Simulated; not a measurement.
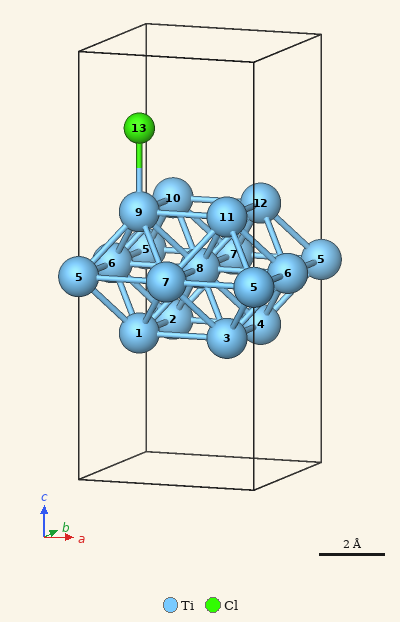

**Figure 1.** The input geometry (ball-and-stick view of the cell of the calculation, with the vacuum cut short, seen slightly off an axis; atoms are numbered from 1 in the order of the input). An atom can appear more than once, as a periodic image. Near neighbours in the periodic cell (some may lie outside the picture): Ti has 8 Ti at 2.80 to 2.91 Å; Ti has 12 Ti at 2.80 to 2.91 Å; Ti has 1 Cl at 2.62 Å and 8 Ti at 2.80 to 2.91 Å; Cl has 1 Ti at 2.62 Å.

Run report: Ti12Cl, geometry relaxation (part 1 of 3)

Ti12Cl (slab, 13 atoms in the cell), computed with DFT PBE, scalar-relativistic, plane waves, PAW, PAW set soft_1, no spin polarisation.

The structure derives from an entry of the Crystallography Open Database. The input holds or restrains some coordinates. Forces given for the steps count only the free coordinates. Figures and captions count atoms from 1; the log counts them from 0 in places.

## Input file
```yaml
crystal:
  lattice:
    - [5.8150893831, 0.0, 0.0]
    - [0.0, 5.8150893831, 0.0]
    - [0.0, 0.0, 19.305982705]
  atoms:
    - { symbol: Ti, position: [0.25, 0.25, 0.2071896604] }
    - { symbol: Ti, position: [0.25, 0.75, 0.2071896604] }
    - { symbol: Ti, position: [0.75, 0.25, 0.2071896604] }
    - { symbol: Ti, position: [0.75, 0.75, 0.2071896604] }
    - { symbol: Ti, position: [0.0, 0.0, 0.3057583598] }
    - { symbol: Ti, position: [0.0, 0.5, 0.3057583598] }
    - { symbol: Ti, position: [0.5, 0.0, 0.3057583598] }
    - { symbol: Ti, position: [0.5, 0.5, 0.3057583598] }
    - { symbol: Ti, position: [0.25, 0.25, 0.4043297264] }
    - { symbol: Ti, position: [0.25, 0.75, 0.4043297264] }
    - { symbol: Ti, position: [0.75, 0.25, 0.4043297264] }
    - { symbol: Ti, position: [0.75, 0.75, 0.4043297264] }
    - { symbol: Cl, position: [0.25, 0.25, 0.5400389539] }
basis:
  ecutwfc: 420
kpoints:
  mp_grid: { grid: [5, 5, 1] }
hamiltonian:
  xc: pbe
  pseudopotentials: { kind: paw, paw: { folder: soft_1 } }
scf:
  occupations: { method: gaussian, width: 0.1 }
output:
  forces: true
  eigenvalues: true
relax:
  adjacent_minimum: "off"
  f_tol: 0.025
  max_steps: 16
  constraints:
    - { sites: [0, 1, 2, 3, 4, 5, 6, 7, 8, 9, 10, 11] }
    - { sites: [12], fix: xy }
efield:
  axis: 3
  dipole_correction: true
  ramp_width: 0.04
```

Command:
```bash
dft run input.yaml --threads 4 --pin off --max-ram 12288MiB --backend cpu --events-out ev --progress --plain --runs-dir out
```

## Output
```
Engine: dft, x86_64-unknown-linux-gnu
Pseudopotentials: kind: paw
Pseudopotential: Ti, paw, valence charge 12, recommended cutoff 420 eV (normal), [file]
Pseudopotential: Cl, paw, valence charge 7, recommended cutoff 420 eV (normal), [file]
Functional definition: PBE
  parameter kappa = 0.804
  parameter beta = 0.06672455060314922
  exchange = pbe_x(kappa = kappa, mu = beta*pi^2/3)
  correlation = pbe_c(beta = beta)
Crystal: 13 atoms, lattice volume = 652.837 Å³
Basis set: ecut = 420 eV, 12829 PW (Γ), exchange–correlation on 80×80×270 points (8 copies of the dense FFT grid, shifted against one another)
Bands: 91, of which v1, the nominal top of the filled ones, is band 76 counted from 1 (75 counted from 0)
Symmetry: 8 space group operations
Space group: P4mm (ITA 99), of the structure as read, at distance tolerance 8.7e-5 Å
k-points: 6 of 25
Non-local potential: Ti, projectors of the file, l = 0: 3, l = 1: 2, l = 2: 3, l = 3: 1
Non-local potential: Cl, projectors of the file, l = 0: 2, l = 1: 2, l = 2: 1
PAW form: soft (Blöchl's): semilocal exchange-correlation on the pseudo side does not see the compensation charge
PAW one-centre angular grid: Ti, 590 points (default); XC on 64 Gauss nodes
PAW one-centre angular grid: Cl, 110 points (default); XC on 64 Gauss nodes
Initial density: superposition of atomic densities (neutral atoms: chi_scale 0, normalization atom)
Initial wavefunctions: pseudopotential atomic-orbital guess
Functional: x = pbe(κ = 0.804, μ = 0.2195149727645171), c = pbe(β = 0.06672455060314922)
SCF iter   1: F=—  HF=-31086.936438 eV  |F-HF|=—  |Δ(HF+E_count)|=         —  Δρ=6.29e-2  dr2=1.53e2  ethr=3.10e-3  p=0.000 e·Å  D=1.47e-7 V/Å  ΔV_dip=-0.00 eV  dr2_dipole=1.02e0  V_vac-E_F(+/−)=8.18/8.18 eV  ⟨swp⟩=10.0  Hψ=2766  notcnv=0
efield: sawtooth ramp at fractional position 0.8536 (placed from the atoms, in the widest stretch of the axis that holds none; the zero of the levels goes with the place), width 0.0400; the density the first Hamiltonian is built on has a dipole p = 0.000 e·Å; the dipole correction subtracts the counter field D = 1.47e-7 V/Å, which shifts the + side's vacuum level by -0.00 eV against the − side's; the planar-averaged density in the ramp window peaks in size at 6.7e-6 e/Å³
preconditioner: auto → LDOS  [metal: Δε(μ)=0.068 eV  Ē_g=3.330 eV  σ=0.100 eV  W_gap=0.34  n_scr=92 (ndim 8)  ℏωp=10.8 eV  f_vac=0.535  D(μ)=9.57/eV (n_scr^D=50)  β→1.0]
SCF iter   2: F=—  HF=-31100.915767 eV  |F-HF|=—  |Δ(HF+E_count)|=    1.40e1  Δρ=9.33e-2  dr2=5.99e2  ethr=3.10e-3  p=-1.076 e·Å  D=-2.98e-1 V/Å  ΔV_dip=5.76 eV  dr2_dipole=1.39e2  V_vac-E_F(+/−)=4.28/-1.48 eV  ⟨swp⟩=11.0  Hψ=3598  notcnv=0  defer=43  recentre
SCF iter   3: F=—  HF=-31072.138721 eV  |F-HF|=—  |Δ(HF+E_count)|=    2.88e1  Δρ=1.65e-2  dr2=1.37e1  ethr=3.10e-3  p=-0.279 e·Å  D=-7.74e-2 V/Å  ΔV_dip=1.49 eV  dr2_dipole=4.75e-2  V_vac-E_F(+/−)=6.78/5.30 eV  ⟨swp⟩=10.0  Hψ=2737  notcnv=0  defer=15
SCF iter   4: F=—  HF=-31070.558324 eV  |F-HF|=—  |Δ(HF+E_count)|=    1.58e0  Δρ=8.65e-3  dr2=3.29e0  ethr=3.10e-3  p=-0.133 e·Å  D=-3.69e-2 V/Å  ΔV_dip=0.71 eV  dr2_dipole=1.03e0  V_vac-E_F(+/−)=5.52/4.80 eV  ⟨swp⟩=5.5  Hψ=1102  notcnv=0  defer=26
SCF iter   5: F=—  HF=-31070.492942 eV  |F-HF|=—  |Δ(HF+E_count)|=   6.54e-2  Δρ=4.04e-3  dr2=8.02e-1  ethr=2.18e-3  p=-0.247 e·Å  D=-6.86e-2 V/Å  ΔV_dip=1.32 eV  dr2_dipole=1.77e-1  V_vac-E_F(+/−)=5.22/3.91 eV  ⟨swp⟩=5.8  Hψ=829  notcnv=0  defer=23
SCF iter   6: F=—  HF=-31070.483937 eV  |F-HF|=—  |Δ(HF+E_count)|=   9.01e-3  Δρ=1.60e-3  dr2=1.31e-1  ethr=5.31e-4  p=-0.261 e·Å  D=-7.24e-2 V/Å  ΔV_dip=1.40 eV  dr2_dipole=4.88e-2  V_vac-E_F(+/−)=5.25/3.86 eV  ⟨swp⟩=3.3  Hψ=846  notcnv=0  defer=16
SCF iter   7: F=—  HF=-31070.499239 eV  |F-HF|=—  |Δ(HF+E_count)|=   1.53e-2  Δρ=8.11e-4  dr2=3.81e-2  ethr=8.67e-5  p=-0.234 e·Å  D=-6.48e-2 V/Å  ΔV_dip=1.25 eV  dr2_dipole=1.04e-2  V_vac-E_F(+/−)=5.32/4.06 eV  ⟨swp⟩=3.0  Hψ=821  notcnv=0  defer=16
SCF iter   8: F=—  HF=-31070.501980 eV  |F-HF|=—  |Δ(HF+E_count)|=   2.74e-3  Δρ=3.92e-4  dr2=9.67e-3  ethr=2.52e-5  p=-0.227 e·Å  D=-6.28e-2 V/Å  ΔV_dip=1.21 eV  dr2_dipole=1.37e-3  V_vac-E_F(+/−)=5.31/4.10 eV  ⟨swp⟩=2.3  Hψ=549  notcnv=0  defer=16
SCF iter   9: F=—  HF=-31070.503005 eV  |F-HF|=—  |Δ(HF+E_count)|=   1.02e-3  Δρ=2.58e-4  dr2=4.61e-3  ethr=6.40e-6  p=-0.238 e·Å  D=-6.58e-2 V/Å  ΔV_dip=1.27 eV  dr2_dipole=1.67e-4  V_vac-E_F(+/−)=5.30/4.02 eV  ⟨swp⟩=2.2  Hψ=654  notcnv=0  defer=16
SCF iter  10: F=—  HF=-31070.503669 eV  |F-HF|=—  |Δ(HF+E_count)|=   6.65e-4  Δρ=2.05e-4  dr2=2.48e-3  ethr=3.05e-6  p=-0.267 e·Å  D=-7.40e-2 V/Å  ΔV_dip=1.43 eV  dr2_dipole=6.88e-4  V_vac-E_F(+/−)=5.27/3.84 eV  ⟨swp⟩=3.0  Hψ=693  notcnv=0  defer=16
SCF iter  11: F=—  HF=-31070.503752 eV  |F-HF|=—  |Δ(HF+E_count)|=   8.28e-5  Δρ=7.67e-5  dr2=1.93e-4  ethr=1.65e-6  p=-0.271 e·Å  D=-7.50e-2 V/Å  ΔV_dip=1.45 eV  dr2_dipole=4.98e-5  V_vac-E_F(+/−)=5.27/3.82 eV  ⟨swp⟩=2.0  Hψ=552  notcnv=0  defer=16
SCF iter  12: F=-31070.503799 eV  HF=-31070.503796 eV  |F-HF|=2.96e-6  |Δ(HF+E_count)|=   4.39e-5  Δρ=3.49e-5  dr2=1.18e-5  ethr=1.03e-8  p=-0.272 e·Å  D=-7.53e-2 V/Å  ΔV_dip=1.45 eV  dr2_dipole=1.35e-6  V_vac-E_F(+/−)=5.27/3.82 eV  ⟨swp⟩=23.2  Hψ=3710  notcnv=0
WARN: efield: at this solve's end the planar-averaged density reaches 1.98e-5 e/Å³ inside the ramp window [0.8018, 0.9454] (bound 1e-5 e/Å³); the window's nearer edge stands 5.05 Å from this solve's nearest atom along the axis. Its work functions, free energy, forces, stress, dipole, levels and responses can be off, and this figure does not tell by how much. A short vacuum, a low `basis.ecutwfc` or `basis.ecutrho_ratio` and negative occupations (`scf.occupations.method`) can put density there. See the manual's quickstart, § The vacuum guard
SCF 1 converged in 12 iterations: F = -31070.503799 eV  dr2 = 1.18e-5
  greatest PAW one-centre occupation: 0.999 electrons in one spin orbital (limit 2), on the Ti atom at site 6 (counted from 0), in its partial waves of l = 0
relax step   1: F+E_penalty+E_count = -31070.50379908 eV  Δ(F+E_penalty+E_count) = +0.000e0 eV  max|allowed force component| = 1.699e0 eV/Å  Δτ_max = 0.0000 Å  (12 SCF iters, dr2 threshold 1.56e-5 eV, accepted)
Initial density: handed on by an earlier stage of this run
Initial wavefunctions: those handed on with the density
iter 1 solved again at ethr=1.96e-4 eV; its pass at ethr=3.10e-3 eV (dr2=2.96e-1 eV) is discarded
SCF iter   1: F=—  HF=-31070.822428 eV  |F-HF|=—  |Δ(HF+E_count)|=         —  Δρ=3.28e-3  dr2=2.96e-1  ethr=1.96e-4  p=-0.272 e·Å  D=-7.53e-2 V/Å  ΔV_dip=1.45 eV  dr2_dipole=1.07e-1  V_vac-E_F(+/−)=5.27/3.81 eV  ⟨swp⟩=1.5  Hψ=1536  notcnv=0  defer=18
efield: sawtooth ramp at fractional position 0.8536 (handed on by an earlier solve), width 0.0400; the density the first Hamiltonian is built on has a dipole p = -0.272 e·Å; the dipole correction subtracts the counter field D = -7.53e-2 V/Å, which shifts the + side's vacuum level by +1.45 eV against the − side's; the planar-averaged density in the ramp window peaks in size at 1.9e-5 e/Å³
preconditioner: auto → LDOS  [metal: Δε(μ)=0.015 eV  Ē_g=2.894 eV  σ=0.100 eV  W_gap=0.08  n_scr=92 (ndim 8)  ℏωp=10.8 eV  f_vac=0.561  D(μ)=30.88/eV (n_scr^D=284)  β→1.0]
SCF iter   2: F=—  HF=-31070.790482 eV  |F-HF|=—  |Δ(HF+E_count)|=   3.19e-2  Δρ=2.45e-3  dr2=8.35e-2  ethr=1.96e-4  p=-0.158 e·Å  D=-4.38e-2 V/Å  ΔV_dip=0.84 eV  dr2_dipole=1.31e-8  V_vac-E_F(+/−)=4.66/3.82 eV  ⟨swp⟩=3.0  Hψ=771  notcnv=0  defer=18
SCF iter   3: F=—  HF=-31070.770532 eV  |F-HF|=—  |Δ(HF+E_count)|=   2.00e-2  Δρ=8.41e-4  dr2=9.93e-3  ethr=5.53e-5  p=-0.186 e·Å  D=-5.17e-2 V/Å  ΔV_dip=1.00 eV  dr2_dipole=8.13e-4  V_vac-E_F(+/−)=4.82/3.82 eV  ⟨swp⟩=3.0  Hψ=959  notcnv=0  defer=16
SCF iter   4: F=—  HF=-31070.767810 eV  |F-HF|=—  |Δ(HF+E_count)|=   2.72e-3  Δρ=2.23e-4  dr2=1.40e-3  ethr=6.57e-6  p=-0.172 e·Å  D=-4.76e-2 V/Å  ΔV_dip=0.92 eV  dr2_dipole=5.53e-6  V_vac-E_F(+/−)=4.74/3.82 eV  ⟨swp⟩=3.0  Hψ=820  notcnv=0  defer=16
SCF iter   5: F=—  HF=-31070.767771 eV  |F-HF|=—  |Δ(HF+E_count)|=   3.92e-5  Δρ=1.41e-4  dr2=3.23e-4  ethr=9.30e-7  p=-0.167 e·Å  D=-4.63e-2 V/Å  ΔV_dip=0.89 eV  dr2_dipole=7.49e-6  V_vac-E_F(+/−)=4.72/3.82 eV  ⟨swp⟩=2.2  Hψ=736  notcnv=0  defer=16
SCF iter   6: F=-31070.767734 eV  HF=-31070.767773 eV  |F-HF|=3.93e-5  |Δ(HF+E_count)|=   2.16e-6  Δρ=6.40e-5  dr2=5.37e-5  ethr=6.62e-8  p=-0.165 e·Å  D=-4.58e-2 V/Å  ΔV_dip=0.88 eV  dr2_dipole=2.48e-7  V_vac-E_F(+/−)=4.71/3.82 eV  ⟨swp⟩=15.8  Hψ=2896  notcnv=0
WARN: efield: at this solve's end the planar-averaged density reaches 2.00e-5 e/Å³ inside the ramp window [0.8018, 0.9454] (bound 1e-5 e/Å³); the window's nearer edge stands 5.05 Å from this solve's nearest atom along the axis. Its work functions, free energy, forces, stress, dipole, levels and responses can be off, and this figure does not tell by how much. A short vacuum, a low `basis.ecutwfc` or `basis.ecutrho_ratio` and negative occupations (`scf.occupations.method`) can put density there. See the manual's quickstart, § The vacuum guard
SCF 2 converged in 6 iterations: F = -31070.767734 eV  dr2 = 5.37e-5
  greatest PAW one-centre occupation: 0.999 electrons in one spin orbital (limit 2), on the Ti atom at site 5 (counted from 0), in its partial waves of l = 0
relax step   2: F+E_penalty+E_count = -31070.76773353 eV  Δ(F+E_penalty+E_count) = -2.639e-1 eV  max|allowed force component| = 8.993e-1 eV/Å  Δτ_max = 0.1950 Å  (6 SCF iters, dr2 threshold 1.00e-4 eV, accepted)
```

Time and hardware: a run of the PBE relaxation behind this (13 atoms in its input) needed 48 s of wall time on 4 threads of Arm Neoverse V2, with a peak memory of 1.5 GiB. The host was shared, and the program was a development build.
